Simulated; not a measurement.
Run report: TaN, single-point calculation

System: TaN (P6₃mc, 4 atoms in the cell).
Method: DFT, PBE, plane waves, PAW, no spin polarisation.

The structure derives from an entry of the Crystallography Open Database. Some settings of this run were made unusual or wrong on purpose. Figures and captions count atoms from 1; the log counts them from 0 in places.

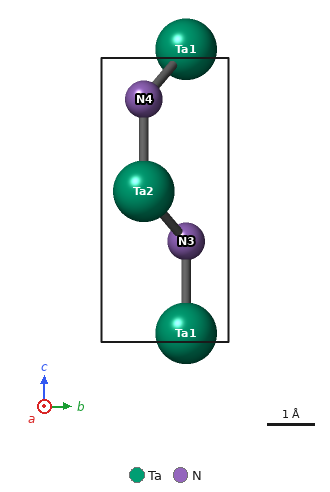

*The input geometry (ball-and-stick view of the cell of the calculation, along the a axis; atoms are numbered from 1 in the order of the input).*

Near neighbours in the crystal (not all of them lie inside the picture): Ta has 4 N at 1.98 to 2.11 Å; N has 4 Ta at 1.98 to 2.11 Å.

## Outcome

- outcome: converged
- space group (tolerance 0.01 Å): P6₃mc (186)
- electrons treated: 36
- free energy: −20647.9353 eV
- Fermi energy: 15.856 eV
- gap on the k-point mesh: none (metallic)
- pressure: 39.54 GPa
- largest force (length of the vector): 1.001 eV/Å
- hardware: 1 thread of AMD EPYC (Zen 5), 32 GiB of memory available, shared host
- wall time: 9 s
- peak memory: 0.68 GiB

## What went wrong

The input was spoiled on purpose: a smearing of electronvolts (`scf.occupations`). So wide a smearing fills empty bands and washes out gaps and moments. The program still converged, but the numbers can't be taken as results for the intended system.

## Input
```yaml
crystal:
  lattice:
    - [3.1518925591, 0.0, 0.0]
    - [-1.5759462796, 2.7296190262, 0.0]
    - [0.0, 0.0, 6.1049970105]
  atoms:
    - { symbol: Ta, position: [0.3333333333, 0.6666666667, 0.0305473924] }
    - { symbol: Ta, position: [0.6666666667, 0.3333333333, 0.5305473924] }
    - { symbol: "N", position: [0.3333333333, 0.6666666667, 0.3544526076] }
    - { symbol: "N", position: [0.6666666667, 0.3333333333, 0.8544526076] }
basis:
  ecutwfc: 420
kpoints:
  mp_grid: { grid: [18, 18, 8] }
hamiltonian:
  xc: pbe
scf:
  occupations: { method: fermi_dirac, width: 2.0 }
  max_iter: 60
output:
  forces: true
  eigenvalues: true
  stress: true
```

Launched with:
```bash
dft run input.yaml --threads 1 --pin off --max-ram 2560MiB --backend cpu --events-out ev --progress --plain --runs-dir out
```

## Output
```
band count auto-derived: 47 (N_el = 36.0; filled up to band 18; 22 by the electrons, moments and atoms)
Engine: dft, x86_64-unknown-linux-gnu
Pseudopotentials: kind: paw
Pseudopotential: Ta, paw, valence charge 13, recommended cutoff 420 eV (normal), Ta.paw
Pseudopotential: N, paw, valence charge 5, recommended cutoff 420 eV (normal), N.paw
Functional definition: PBE
  parameter kappa = 0.804
  parameter beta = 0.06672455060314922
  exchange = pbe_x(kappa = kappa, mu = beta*pi^2/3)
  correlation = pbe_c(beta = beta)
Crystal: 4 atoms, lattice volume = 52.524 Å³
Basis set: ecut = 420 eV, 1029 PW (Γ), exchange–correlation on 48×48×90 points (8 copies of the dense FFT grid, shifted against one another)
Bands: 47, of which v1, the nominal top of the filled ones, is band 18 counted from 1 (17 counted from 0)
Symmetry: 12 space group operations
Space group: P63mc (ITA 186), of the structure as read, at distance tolerance 3.7e-5 Å
k-points: 185 of 2592 (time reversal used)
Non-local potential: Ta, projectors of the file, l = 0: 3, l = 1: 2, l = 2: 2, l = 3: 1
Non-local potential: N, projectors of the file, l = 0: 2, l = 1: 2, l = 2: 1
PAW form: soft (Blöchl's): semilocal exchange-correlation on the pseudo side does not see the compensation charge
PAW one-centre angular grid: Ta, 590 points (default); XC on 64 Gauss nodes
PAW one-centre angular grid: N, 110 points (default); XC on 64 Gauss nodes
Initial density: superposition of atomic densities (neutral atoms: chi_scale 0, normalization atom), corrected by the library's trained network
Initial wavefunctions: pseudopotential atomic-orbital guess
Functional: x = pbe(κ = 0.804, μ = 0.2195149727645171), c = pbe(β = 0.06672455060314922)
SCF iter   1: F=—  HF=-20648.113913 eV  |F-HF|=—  |Δ(HF+E_count)|=         —  Δρ=3.33e-2  dr2=6.89e-1  ethr=1.77e-3  ⟨swp⟩=8.3  Hψ=38910  notcnv=0
preconditioner: auto → Kerker (q_TF=auto, 2.562 Å⁻¹)  [metal: Δε(μ)=0.015 eV  Ē_g=21.131 eV  σ=2.000 eV  W_gap=0.00  n_scr=22 (ndim 8)  ℏωp=22.9 eV  f_vac=0.000  D(μ)=1.93/eV (n_scr^D=22)]
SCF iter   2: F=—  HF=-20648.002193 eV  |F-HF|=—  |Δ(HF+E_count)|=   1.12e-1  Δρ=2.03e-2  dr2=2.63e-1  ethr=1.77e-3  ⟨swp⟩=1.0  Hψ=10175  notcnv=0
SCF iter   3: F=—  HF=-20647.935815 eV  |F-HF|=—  |Δ(HF+E_count)|=   6.64e-2  Δρ=2.20e-3  dr2=2.65e-3  ethr=7.29e-4  ⟨swp⟩=1.0  Hψ=8695  notcnv=0
SCF iter   4: F=—  HF=-20647.935274 eV  |F-HF|=—  |Δ(HF+E_count)|=   5.42e-4  Δρ=4.30e-4  dr2=1.07e-4  ethr=7.36e-6  ⟨swp⟩=2.3  Hψ=11503  notcnv=0
SCF iter   5: F=—  HF=-20647.935282 eV  |F-HF|=—  |Δ(HF+E_count)|=   8.26e-6  Δρ=1.25e-4  dr2=1.03e-5  ethr=2.96e-7  ⟨swp⟩=1.0  Hψ=8724  notcnv=0
SCF iter   6: F=—  HF=-20647.935286 eV  |F-HF|=—  |Δ(HF+E_count)|=   3.76e-6  Δρ=2.43e-5  dr2=2.02e-7  ethr=2.86e-8  ⟨swp⟩=2.1  Hψ=12324  notcnv=0
SCF iter   7: F=-20647.935286 eV  HF=-20647.935286 eV  |F-HF|=7.35e-10  |Δ(HF+E_count)|=   1.63e-7  Δρ=3.21e-6  dr2=4.69e-9  ethr=2.78e-10  ⟨swp⟩=7.0  Hψ=31861  notcnv=0
SCF 1 converged in 7 iterations: F = -20647.935286 eV  dr2 = 4.69e-9
  greatest PAW one-centre occupation: 0.999 electrons in one spin orbital (limit 2), on the Ta atom at site 1 (counted from 0), in its partial waves of l = 0
SCF converged after 7 iterations
Free energy (F): -20647.935286 eV
Harris-Foulkes:  -20647.935286 eV  (|F-HF|=7.35e-10)
Internal energy: -20623.182407 eV  (E = F + TS)
E sigma→0 (E₀):  -20635.558846 eV
Entropy (-TS):   -24.752879 eV (-6188.220 meV/atom)
Fermi energy:    15.856333 eV
--- Per-component energies (eV) ---
  E_band       = -224.977481
  E_kinetic    = 1010.598861
  E_local      = -1673.210428  (includes V_loc(G=0)·N_el)
  E_nonlocal   = 124.148926
  E_hartree    = 570.020695
  E_xc         = -557.126374
  E_vxc        = -560.765648  (∫ρ·V_xc dr)
  E_paw        = -17049.522622  (= ΣΔE_a)
  E_vpaw       = -265.791939  (= ΣTr[D̂ρ^β])
  E_aug_tail   = 0.000468  (compensation charges beyond the density's cutoff)
  E_ewald      = -3048.091932
  E_smearing   = -24.752879  (= −TS)
  E_closure    = 0.000000  (closes the sum)
  Σ components = -20647.935286   (vs F -20647.935286, Δ=0.00e0)
--- Forces (eV/Å), atoms counted from 1 ---
  atom   1  Ta     0.00000000    -0.00000000    -1.00129317
  atom   2  Ta    -0.00000000     0.00000000    -1.00129317
  atom   3  N     -0.00000000     0.00000000     1.00130102
  atom   4  N      0.00000000    -0.00000000     1.00130102
  max |Σ_I F_I| component: 1.57e-5 eV/Å
--- Stress (GPa, compression-positive) ---
       33.920522       0.000000       0.000000
        0.000000      33.920522      -0.000000
        0.000000      -0.000000      50.774939
  P = ⅓ Tr σ = 39.5387 GPa (395.387 kbar)
--- Band table (eV; the first three rows and the last of 185) ---
  k-point 0: bands = ["-51.6842", "-51.6738", "-18.6993", "-18.3434", "-18.1009", "-18.1009", "-18.0715", "-18.0715", "-0.7675", "0.7736", "8.9732", "9.3683", "10.9477", "10.9477", "11.7988", "11.7988", "15.3919", "15.7003", "16.6961", "16.6961", "18.8009", "18.8009", "19.1864", "19.1864", "21.3273", "22.9811", "22.9811", "23.0548", "24.5855", "26.1224", "30.9590", "30.9591", "32.3587", "33.0969", "33.0969", "34.2161", "34.6436", "35.4323", "39.0789", "39.0789", "41.0086", "41.0086", "42.0218", "43.5416", "43.5416", "45.4639", "45.4639"]
  k-point 1: bands = ["-51.6838", "-51.6743", "-18.6863", "-18.3575", "-18.0998", "-18.0998", "-18.0726", "-18.0726", "-0.7107", "0.7136", "8.9492", "9.3196", "10.9741", "10.9741", "11.7582", "11.7582", "15.5038", "15.8429", "16.7542", "16.7542", "18.6065", "18.6065", "19.4166", "19.4166", "21.1839", "22.8187", "22.8187", "22.9446", "24.7463", "25.9433", "31.1191", "31.1191", "31.9728", "33.1799", "33.1799", "33.4918", "35.6215", "36.0448", "38.9402", "38.9402", "40.8265", "40.8265", "42.0705", "43.6237", "43.6237", "45.1758", "45.1758"]
  k-point 2: bands = ["-51.6827", "-51.6754", "-18.6489", "-18.3973", "-18.0966", "-18.0966", "-18.0758", "-18.0758", "-0.5482", "0.5430", "8.9043", "9.1971", "11.0510", "11.0510", "11.6474", "11.6474", "15.8016", "16.1812", "16.9239", "16.9239", "18.2761", "18.2761", "19.8593", "19.8593", "20.9175", "22.3776", "22.3776", "22.5556", "25.0818", "25.6276", "31.3841", "31.5630", "31.5630", "32.6696", "33.3146", "33.3146", "37.1031", "37.3090", "38.6850", "38.6850", "40.3303", "40.3303", "42.1092", "43.8218", "43.8218", "44.8151", "44.8151"]
  k-point 184: bands = ["-51.6435", "-51.6435", "-18.5606", "-18.5606", "-18.4383", "-18.4383", "-18.3632", "-18.3632", "0.8194", "0.8194", "9.8637", "9.8637", "9.8900", "9.8900", "11.8291", "11.8291", "15.4948", "15.4948", "16.9835", "16.9835", "19.7185", "19.7185", "20.1795", "20.1795", "22.8040", "22.8040", "26.3563", "26.3563", "27.2773", "27.2773", "27.3162", "27.3162", "29.8762", "29.8762", "34.7227", "34.7227", "37.7059", "37.7059", "38.0265", "38.0265", "38.9281", "38.9281", "39.8476", "39.8476", "43.2514", "43.2514", "44.6863"]
```
